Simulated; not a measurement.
# Magnetic state of VBr3 from several starts, part 2 of 2

A self-consistent run ends on one state, which hangs on the start. Several orders of VBr3 are therefore started and their energies compared.

Plane-wave spin-polarised DFT; first run at PBE with U = 3.2 eV on V d; each input names its own settings.

So far. Step 2 (Order 1, typed as ferro ++): The run ends ferromagnetic, with moments up to 1.91 μB.

**3. Run 2 (antiferro +−)**

Level of this step: PBE with U = 3.2 eV on V d; plane-wave spin-polarised DFT, collinear, PAW, self-consistent single point; PAW set soft_1.

Now an order with opposed moments, at the same cutoff and smearing.

The shells start from the occupation matrices of the lowest run so far, in the hope that the orders share one orbital state.

input.yaml reads:

```yaml
crystal:
  lattice:
    - [9.9426835991, 0.0, 0.0]
    - [-4.9713417996, 8.6106165786, 0.0]
    - [0.0, 0.0, 3.363495]
  atoms:
    - { symbol: V, position: [0.66666667, 0.33333333, 0.25], spin: 2.0 }
    - { symbol: V, position: [0.33333333, 0.66666667, 0.75], spin: -2.0 }
    - { symbol: Br, position: [0.44195, 0.220975, 0.75] }
    - { symbol: Br, position: [0.779025, 0.220975, 0.75] }
    - { symbol: Br, position: [0.779025, 0.55805, 0.75] }
    - { symbol: Br, position: [0.55805, 0.779025, 0.25] }
    - { symbol: Br, position: [0.220975, 0.779025, 0.25] }
    - { symbol: Br, position: [0.220975, 0.44195, 0.25] }
magnetization:
  spin_polarized: true
kpoints:
  mp_grid: { grid: [4, 4, 8] }
hamiltonian:
  xc: pbe
  hubbard:
    occupation_matrices:
      a0_more:
        matrix:
          - [0.9947, 0.0, 0.0, -0.0013, -0.0003]
          - [0.0, 0.3243, 0.0003, 0.0, 0.0]
          - [0.0, 0.0003, 0.3261, 0.0, 0.0]
          - [-0.0013, 0.0, 0.0, 0.2088, -0.1989]
          - [-0.0003, 0.0, 0.0, -0.1989, 0.9435]
      a0_less:
        matrix:
          - [0.0483, 0.0, 0.0, -0.0002, 0.0001]
          - [0.0, 0.208, 0.0006, 0.0, 0.0]
          - [0.0, 0.0006, 0.2104, 0.0, 0.0]
          - [-0.0002, 0.0, 0.0, 0.0969, 0.0045]
          - [0.0001, 0.0, 0.0, 0.0045, 0.0803]
      a1_more:
        matrix:
          - [0.9947, 0.0, 0.0, 0.0003, -0.0013]
          - [0.0, 0.326, -0.0006, 0.0, 0.0]
          - [0.0, -0.0006, 0.3244, 0.0, 0.0]
          - [0.0003, 0.0, 0.0, 0.9321, 0.2186]
          - [-0.0013, 0.0, 0.0, 0.2186, 0.2202]
      a1_less:
        matrix:
          - [0.0483, 0.0, 0.0, 0.0002, -0.0001]
          - [0.0, 0.2103, -0.0008, 0.0, 0.0]
          - [0.0, -0.0008, 0.2081, 0.0, 0.0]
          - [0.0002, 0.0, 0.0, 0.0805, -0.0049]
          - [-0.0001, 0.0, 0.0, -0.0049, 0.0967]
    sites:
      - { site: 0, l: d, u_eff: 3.2, starting_ns: [{ spin: up, occupation_matrix: a0_more }, { spin: down, occupation_matrix: a0_less }] }
      - { site: 1, l: d, u_eff: 3.2, starting_ns: [{ spin: up, occupation_matrix: a1_less }, { spin: down, occupation_matrix: a1_more }] }
    projectors: ortho-atomic
  pseudopotentials: { kind: paw, paw: { folder: soft_1 } }
scf:
  occupations: { method: fermi_dirac, width: 0.05 }
  lower_state_search: "off"
checkpoint:
  write: ground.run
  compress: false
  write_wavefunctions: false
  write_every: 100000
```

Launch:

```sh
> dft run input.yaml --threads 4 --pin off --max-ram 15360MiB --backend cpu --events-out ev --progress --plain --runs-dir out
```

Numbers of over 12 decimals in the logs are rounded to 6 here.

The log of the run:

```text
Warning: crystal.symmetry: narrowed to the stabiliser of the occupation matrices — unitary ops 12 → 2, anti-unitary 12 → 0; lowered by the specified shells (site 0, l: d), (site 1, l: d); largest admitted image defect 1.3e-15, smallest excluded 9.3e-5 — at a rounding scale rather than a splitting's, so precision (not physics) most likely lowered the group: (i) a fixed point transcribed at too few decimals — re-emit the block at full precision (to 7 decimals or more, rounded to nearest) from a symmetrised source (a converged report's `n_mat` / `n_mat_spinor`) (of a frozen-density pass: in the run whose state it reads); [rest of the remark cut]
[...]
Crystal: 8 atoms, lattice volume = 287.958 Å³
Basis set: ecut = 420 eV, 5663 PW (Γ)
Bands: 44, of which v1, the nominal top of the filled ones, is band 34 counted from 1 (33 counted from 0)
Symmetry: 2 space group operations
k-points: 50 of 128 (time reversal used)
[...]
Starting moments: Σ|m| = 4 μB on 2 of 8 sites
[...]
SCF iter   1: F=—  HF=-22529.327688 eV  |F-HF|=—  |Δ(HF+E_count)|=         —  Δρ=4.36e-2 (↑4.36e-2 ↓4.36e-2)  dr2=4.38e1  dr2_m=7.00e-1  M=-0.000 μB ∫|m|=5.859 μB  β_m=1.00  ethr=3.10e-3  ⟨swp⟩=7.6  Hψ=18113  notcnv=0  defer=4
[...]
SCF iter  15: F=-22526.368197 eV  HF=-22526.368197 eV  |F-HF|=1.05e-7  |Δ(HF+E_count)|=   2.41e-7  Δρ=3.34e-6 (↑3.34e-6 ↓1.09e-6)  dr2=9.67e-8  dr2_m=7.77e-9  M=0.000 μB ∫|m|=4.833 μB  ethr=1.47e-10  ⟨swp⟩=1.0  Hψ=11915  notcnv=0
SCF 1 converged in 15 iterations: F = -22526.368197 eV  dr2 = 9.67e-8
[...]
SCF converged after 15 iterations
Magnetization: 0.0000 μB (34.0000 up, 34.0000 down)
Absolute magnetization: 4.8281 μB (∫|ρ↑−ρ↓|, with the PAW one-centre terms)
[...]
Per-site moments (μB) at R_I (Å): [(1.907062, 1.057506), (-1.907045, 1.057506), (-0.050034, 1.057506), (-0.048709, 1.057506), (-0.050450, 1.057506), (0.050032, 1.057506), (0.050447, 1.057506), (0.048705, 1.057506)]
Free energy (F): -22526.368197 eV
[...]
Internal energy: -22526.368197 eV  (E = F + TS)
E sigma→0 (E₀):  -22526.368197 eV
Entropy (-TS):   -0.000000 eV (-0.000 meV/atom)
Fermi energy:    2.291552 eV
[...]
--- Specified on-site occupations, and those of the state reported ---
  electrons in the specified blocks: 6.8826 specified, 6.8821 found
  site 1 (l=d) ↓: largest change of an orbital's occupation 0.0012; electrons 2.7974 specified, 2.7965 found; spectral distance 0.0012
  site 0 (l=d) ↑: largest change of an orbital's occupation 0.0012; electrons 2.7974 specified, 2.7966 found; spectral distance 0.0012
[...]
Occupation matrices written to <dir>
```

The job ended after 44 s (4 threads of Arm Neoverse V1, shared host; peak memory 1.3 GiB).

Site moment by atom:

```
atom  site moment (μB)
  V1              1.91
  V2             -1.91
 Br3             -0.05
 Br4             -0.05
 Br5             -0.05
 Br6              0.05
 Br7              0.05
 Br8              0.05
```

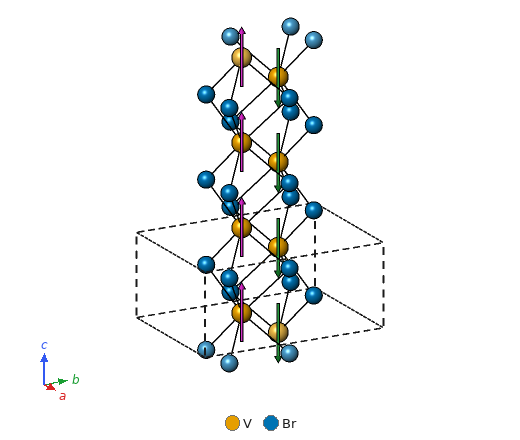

Site moment as arrows, the longest 1.91 μB. Up and down stand for the sign. Arrows give size and sign along the axis of quantisation, drawn up and down the page. The two directions have two colours. 1×1×3 cells are drawn. Some periodic images of atoms are drawn too.

The run ends antiferromagnetic, with moments up to 1.91 μB, 0.109 meV an atom above the first run in free energy.

**4. Ranking**

Lowest of the starts tried; no proof of the ground state. Ranking, by row:

```
 typed order        final state  order kept  energy over the lowest (meV an atom)  energy (meV a magnetic atom)  largest moment (μB)  net moment (μB a cell)  atoms
    ferro ++      ferromagnetic         yes                                     0                             0                1.908                       4      8
antiferro +-  antiferromagnetic         yes                                 0.109                         0.435                1.907                       0      8
```

**5. Results**

| Property | Result |
| --- | --- |
| lowest state found | ferromagnetic (typed ferro ++) |
| largest site moment in that state | 1.91 μB |
| net moment a cell in that state | 4 μB |
| next state | antiferromagnetic, 0.435 meV a magnetic atom higher |

What this shows: Of the runs that finished, the ferromagnetic state from the start «ferro ++» lies lowest, with moments up to 1.91 μB, 0.43 meV a magnetic atom below the next, an antiferromagnetic state. The two lowest states lie so close that the mesh, the functional or spin–orbit coupling could swap them. The moments on V change by no more than 1 % between the orders, so they keep their size.

What this leaves open: Only 2 distinct collinear end states were compared; further patterns, canted and longer-period orders are not in the ranking. The cell is a computed entry of a database, at its computed volume; whether it is the phase that this substance takes at low temperature was not checked, so the results belong to this structure alone.

[Logs and program files are shortened in this print: banners, set-up blocks, solver, clock and traceback lines can be left out without a mark of their own.]

[Logs are printed without paths, hosts, clocks, repeated set-up lines and the standing remarks that a program may print on its own settings, such as how far it seeks lower states.]

[Hosts, paths, dates, database ids (printed as entryN), source tags and the programs' standing remarks are cut or masked in the printed files.]

[Where a cell is said to come from a database of computed structures, the database is the Materials Project.]
